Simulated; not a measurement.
# Magnons of Ca₂AlFeO₅

Ca₂AlFeO₅ (space group Ima2, No. 46), with a = 14.474 Å, b = 5.686 Å and c = 5.437 Å. Magnons computed with PBEsol with a Hubbard term (U − J = 4.5 eV on Fe, a chosen value on which the result depends), from exchange couplings between the atomic moments.

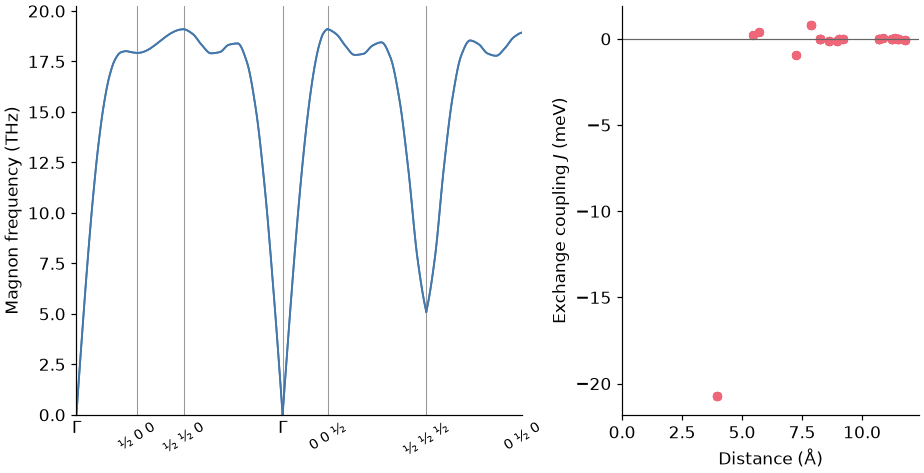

The order computed is antiferromagnetic, with moments of 3.80 μB on Fe. Of the magnetic orders that were compared for this material it has the lowest energy; the real crystal may still order differently. Two branches, one for each magnetic atom of the cell and coinciding, reach up to 19.10 THz, at (½, ½, 0) and (0, 0, ½). From Γ towards (½, 0, 0) the energy starts out roughly in proportion to the wavevector, as it should in an antiferromagnet. The right-hand panel shows the strongest couplings. The largest, −20.7 meV between Fe atoms 3.93 Å apart, favours antiparallel moments. Energies are minus the sum of J e·e′ over all pairs, each counted twice, with unit vectors e. Points other than Γ are given in units of the reciprocal lattice vectors of the primitive cell, not of the conventional one whose lattice constants stand above. The energy of a magnon is set by couplings divided by the moment that turns. Here that is 4.8 μB an atom, more than the 3.8 μB inside the region counted as the atom: part of the spin density lies outside it. The calculation knows no magnetic anisotropy, which would open a small gap at Γ.

The structure is taken as given: this run doesn't tell whether it is the form that the compound takes at room conditions.

Cost of the run (SCF, exchange couplings and bands, from a saved state, PBEsol+U, spin-polarised, Ca2AlFeO5, 18 atoms, k-mesh 8×8×8, cutoff 420 eV): 2.2 min of wall time on 1 × NVIDIA GB200 (shared by up to 2 runs) with 32 threads of Arm Neoverse V2, shared host. The earlier runs whose files it reads are not counted.
